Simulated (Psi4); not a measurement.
# SO (sulfur oxide): a chain of runs

Wanted: a geometry optimisation (UBP86/pcseg-1), then vibrational wavenumbers, then a single-point energy (UCCSD(T)/def2-TZVP) of SO (sulfur oxide). 

Program for the calculation: Psi4 1.11.

**The experiment to reproduce.**

From Huber and Herzberg, Constants of Diatomic Molecules, for the gas: bond length 1.48109 Å; harmonic wavenumber 1149.22 cm⁻¹.

How close the calculation comes is told below.

**1. The structure to begin with**

SO has 2 atoms, charge 0, and is taken as a triplet. As SMILES, `O=S`. The bond length is the measured one. The run starts from this shape.

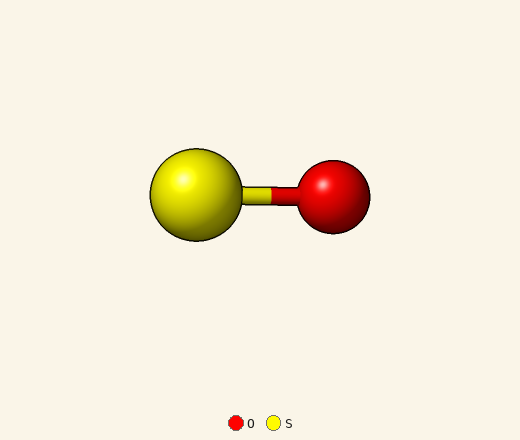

The structure, seen from a chosen angle (oxygen red, sulfur yellow).

**2. A geometry optimisation at UBP86/pcseg-1 (density fitting) (run 1)**

os.dat

```
memory 1600 mb

molecule {
  0 3
  O      0.00000000     0.00000000     0.00000000
  S      0.00000000     0.00000000     2.79884880
  units au
}

set {
  basis        pcseg-1
  reference    uks
  geom_maxiter 60
}

result = opt("bp86")
```

Launch:

```sh
$ psi4 os.dat os.out -n 1
```

os.out:

```text
[...]
  Running in c2v symmetry.
[...]
  Nuclear repulsion =   45.733088546976887
[...]
  Multiplicity = 3
[...]
  Nalpha       = 13
  Nbeta        = 11
[...]
    Number of basis functions: 32
[...]
   @DF-UKS iter   1:  -473.19586482760553    1.77456e-02   3.48158e-02 DIIS/ADIIS
[...]
   @DF-UKS iter   7:  -473.37660197491095   -5.11591e-13   7.20083e-09 DIIS
[...]
   @S^2 Observed:                2.003037862E+00
[...]
  @DF-UKS Final Energy:  -473.37660197491095
   => Energetics <=
    Nuclear Repulsion Energy =             43.9502549612462516
    One-Electron Energy =                -740.1593697706911144
    Two-Electron Energy =                 257.0669640778855296
    DFT Exchange-Correlation Energy =     -34.2344512433516357
    Empirical Dispersion Energy =           0.0000000000000000
    VV10 Nonlocal Energy =                  0.0000000000000000
    Total Energy =                       -473.3766019749109546
[...]
 Multipole Moments:
 ------------------------------------------------------------------------------------
     Multipole            Electronic (a.u.)      Nuclear  (a.u.)        Total (a.u.)
 ------------------------------------------------------------------------------------
 L = 1.  Multiply by 2.5417464519 to convert [e a0] to [Debye]
 Dipole X            :          0.0000000            0.0000000            0.0000000
 Dipole Y            :          0.0000000            0.0000000            0.0000000
 Dipole Z            :          0.6202214            0.0086256            0.6288471
 Magnitude           :                                                    0.6288471
[...]
  -Total Gradient:
     Atom            X                  Y                   Z
    ------   -----------------  -----------------  -----------------
       1        0.000000000000    -0.000000000000     0.000094439255
       2        0.000000000000     0.000000000000    -0.000069964400
[...]
    Final optimized geometry and variables:
    Molecular point group: c2v
    Full point group: C_inf_v
    Geometry (in Bohr), charge = 0, multiplicity = 3:
    O            0.000000000000     0.000000000000    -1.941229637867
    S            0.000000000000     0.000000000000     0.971153921975
    Psi4 run time: 0:00:08.36
[...]
```

Standard output:

```text
Optimizer: Optimization complete!
```

Run time: 9.9 s. Hardware: 1 thread of Intel Xeon Platinum 8259CL at 2.50GHz (Skylake/Cascade Lake), shared host; peak memory 0.27 GiB.

Step by step:

| step | energy from the first frame kept (eV) | largest force (eV/Å) |
| --- | --- | --- |
| 0 | 0.0000 | 3.1254 |
| 1 | -0.0778 | 1.0071 |
| 2 | -0.0883 | 0.1562 |
| 3 | -0.0886 | 0.0261 |
| 4 | -0.0886 | 0.0049 |

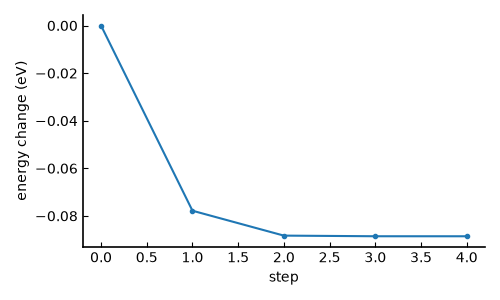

Energy along the run.

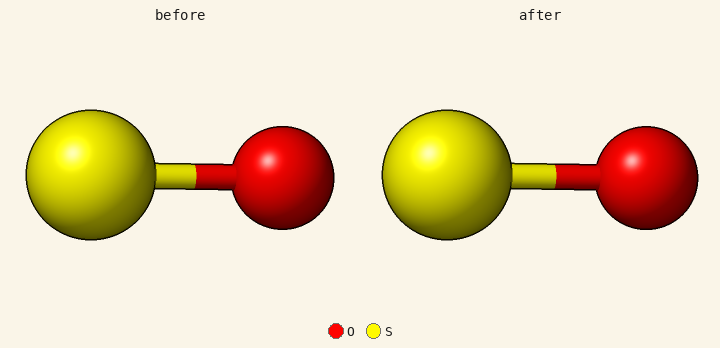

Before and after, at one scale.

After the run. Bond lengths: O1–S2 1.541 Å.

**3. Vibrational wavenumbers at UBP86/pcseg-1 (density fitting) (run 2)**

calc.py

```python
import psi4

psi4.set_memory(1600000000)
psi4.set_num_threads(1)
psi4.core.set_output_file('run.log', False)

mol = psi4.geometry("""
0 3
O      0.000000     0.000000    -0.040046
S      0.000000     0.000000     1.501121
symmetry c1
""")

options = {'basis': 'pcseg-1', 'reference': 'uks', 't': 298.15, 'rotational_symmetry_number': 1}
psi4.set_options(options)

result, w = psi4.frequencies('BP86', molecule=mol, return_wfn=True)
print(f'total energy {result:.8f} hartree = {result * 27.211386:.5f} eV')
print('wavenumbers / cm^-1:', w.frequencies().np.round(1))
for k in ('ZPVE', 'ENTHALPY', 'GIBBS FREE ENERGY'):
    print(f'{k}: {psi4.variable(k):.8f} Eh')
```

Launch:

```sh
$ python calc.py
```

run.log:

```text
[...]
  Running in c1 symmetry.
[...]
  Nuclear repulsion =   43.950255206450699
[...]
  Multiplicity = 3
[...]
  Nalpha       = 13
  Nbeta        = 11
[...]
    Number of basis functions: 32
[...]
   @DF-UKS iter   1:  -473.19676121115339   -6.61677e-02   2.04914e-02 ADIIS/DIIS
[...]
   @DF-UKS iter  11:  -473.37660135303764   -9.09495e-13   6.91960e-09 DIIS
[...]
   @S^2 Observed:                2.003036125E+00
[...]
  @DF-UKS Final Energy:  -473.37660135303764
   => Energetics <=
    Nuclear Repulsion Energy =             43.9733761797770555
    One-Electron Energy =                -740.2048880469988035
    Two-Electron Energy =                 257.0898707207259690
    DFT Exchange-Correlation Energy =     -34.2349602065417926
    Empirical Dispersion Energy =           0.0000000000000000
    VV10 Nonlocal Energy =                  0.0000000000000000
    Total Energy =                       -473.3766013530376426
[...]
 Multipole Moments:
 ------------------------------------------------------------------------------------
     Multipole            Electronic (a.u.)      Nuclear  (a.u.)        Total (a.u.)
 ------------------------------------------------------------------------------------
 L = 1.  Multiply by 2.5417464519 to convert [e a0] to [Debye]
 Dipole X            :          0.0000000            0.0000000            0.0000000
 Dipole Y            :          0.0000000            0.0000000            0.0000000
 Dipole Z            :          0.6197804            0.0086211            0.6284015
 Magnitude           :                                                    0.6284015
[...]
  -Total Gradient:
     Atom            X                  Y                   Z
    ------   -----------------  -----------------  -----------------
       1        0.000000000000    -0.000000000000     0.000778853447
       2        0.000000000000     0.000000000000    -0.000754372970
[...]
  ==> Harmonic Vibrational Analysis <==
[...]
  Freq [cm^-1]                1051.2419
[...]
  IR activ [km/mol]             7.7119
[...]
  Total E_0, Enthalpy at 0 [K]                                                         -473.37420707 [Eh]
[...]
  Total H, Enthalpy at  298.15 [K]                                                     -473.37087223 [Eh]
[...]
  Total G, Gibbs energy at  298.15 [K]                                                 -473.39614094 [Eh]
[...]
```

On the terminal:

```text
total energy -473.37660197 hartree = -12881.23344 eV
wavenumbers / cm^-1: [1051.2]
ZPVE: 0.00239491 Eh
ENTHALPY: -473.37087223 Eh
GIBBS FREE ENERGY: -473.39614094 Eh
```

It took 15 s on 1 thread of Intel Xeon Platinum 8259CL at 2.50GHz (Skylake/Cascade Lake), shared host; peak memory 0.26 GiB.

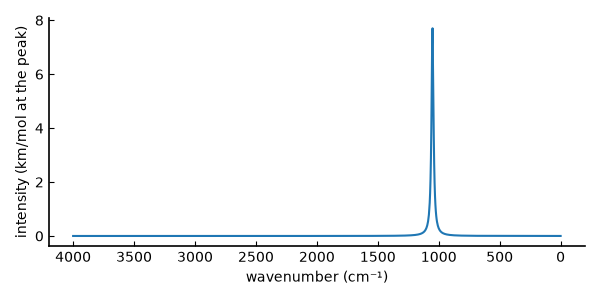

Harmonic infrared spectrum, unscaled, lines broadened by 10 cm⁻¹.

**4. The energy at UCCSD(T)/def2-TZVP (run 3)**

job.in

```
memory 1600 MB

molecule molecule1 {
  0 3
  O      0.00000000     0.00000000    -0.07567597
  S      0.00000000     0.00000000     2.83670757
  units au
}

set {
  basis def2-TZVP
  reference uhf
  scf_type pk
  num_frozen_docc 6
}

result, w = energy('ccsd(t)', return_wfn=True)
```

Launch:

```sh
$ psi4 job.in job.out -n 1
```

job.out:

```text
[...]
  Running in c2v symmetry.
[...]
  Nuclear repulsion =   43.950255260679029
[...]
  Multiplicity = 3
[...]
  Nalpha       = 13
  Nbeta        = 11
[...]
    Number of basis functions: 68
[...]
   @UHF iter   1:  -472.31617064305050   -6.42447e-01   1.06292e-02 DIIS/ADIIS
[...]
   @UHF iter  15:  -472.39597792632202   -1.53477e-12   9.90859e-09 DIIS
[...]
   @S^2 Observed:                2.062326341E+00
[...]
    Orbital Energies [Eh]
    ---------------------
    Alpha Occupied:
       1A1   -92.067611     2A1   -20.661461     3A1    -9.063255
       1B2    -6.752758     1B1    -6.752758     4A1    -6.737944
       5A1    -1.438012     6A1    -0.958001     2B2    -0.670305
       2B1    -0.670305     7A1    -0.633304     3B2    -0.437535
       3B1    -0.437535
    Alpha Virtual:
       8A1     0.130181     4B1     0.371430     4B2     0.371430
       9A1     0.415887    10A1     0.450591     1A2     0.450591
      11A1     0.504099     5B2     0.550212     5B1     0.550212
      12A1     0.572406     6B1     0.646809     6B2     0.646809
[...]
  @UHF Final Energy:  -472.39597792632202
   => Energetics <=
    Nuclear Repulsion Energy =             43.9502552606790289
    One-Electron Energy =                -739.8638731692266219
    Two-Electron Energy =                 223.5176399822255746
    Total Energy =                       -472.3959779263220753
  UHF NO Occupations:
  HONO-2 :    2 B2 1.9886859
  HONO-1 :    3 B1 1.0000000
[...]
 Multipole Moments:
 ------------------------------------------------------------------------------------
     Multipole            Electronic (a.u.)      Nuclear  (a.u.)        Total (a.u.)
 ------------------------------------------------------------------------------------
 L = 1.  Multiply by 2.5417464519 to convert [e a0] to [Debye]
 Dipole X            :          0.0000000            0.0000000            0.0000000
 Dipole Y            :          0.0000000            0.0000000            0.0000000
 Dipole Z            :          0.7932594            0.0086256            0.8018850
 Magnitude           :                                                    0.8018850
[...]
      * MP2 total energy                      = -472.773769864107180
[...]
      * CCSD total energy                     = -472.786625395644137
[...]
      * CCSD(T) total energy                     = -472.806101995989081
[...]
```

It took 6.9 s on 1 thread of Intel Xeon Platinum 8259CL at 2.50GHz (Skylake/Cascade Lake), shared host; peak memory 0.24 GiB.

**5. Outcome**

```
                                                                             quantity             value
                                        run 1, UBP86/pcseg-1: total energy at the end     -473.37660 Eh
                                                  run 1, UBP86/pcseg-1: dipole moment            1.60 D
                             run 1, UBP86/pcseg-1: HOMO energy (highest over α and β)          -6.25 eV
                              run 1, UBP86/pcseg-1: LUMO energy (lowest over α and β)          -4.67 eV
                                                    run 1, UBP86/pcseg-1: bond length           1.541 Å
                                                           run 1, UBP86/pcseg-1: ⟨S²⟩             2.003
                                            run 2, UBP86/pcseg-1: harmonic wavenumber         1051 cm⁻¹
                                              run 2, UBP86/pcseg-1: zero-point energy        6.3 kJ/mol
      run 2, UBP86/pcseg-1: ideal-gas entropy at 298.15 K (symmetry number 1 as used)  53.2 cal/(mol K)
                                              run 3, UCCSD(T)/def2-TZVP: total energy     -472.80610 Eh
run 3, UCCSD(T)/def2-TZVP: HOMO energy (Hartree–Fock orbitals) (highest over α and β)         -11.91 eV
 run 3, UCCSD(T)/def2-TZVP: LUMO energy (Hartree–Fock orbitals) (lowest over α and β)           0.94 eV
               run 3, UCCSD(T)/def2-TZVP: correlation energy (6 core orbitals frozen)        -410.1 mEh
                                            run 3, UCCSD(T)/def2-TZVP: (T) correction        -19.48 mEh
                         run 3, UCCSD(T)/def2-TZVP: ⟨S²⟩ of the reference determinant             2.062
                                             run 3, UCCSD(T)/def2-TZVP: T1 diagnostic             0.030
```

In words: The optimisation (run 1, UBP86/pcseg-1) took 5 steps and changed the energy by -0.089 eV. The one mode (run 2, UBP86/pcseg-1) is real, so the shape is a minimum at this level. At UBP86/pcseg-1: The measured harmonic wavenumber is 1149 cm⁻¹ (Huber and Herzberg, Constants of Diatomic Molecules); the computed value is 98 cm⁻¹ (9 %) too low. The triples (run 3, UCCSD(T)/def2-TZVP) make up 4.7 % of the correlation energy.
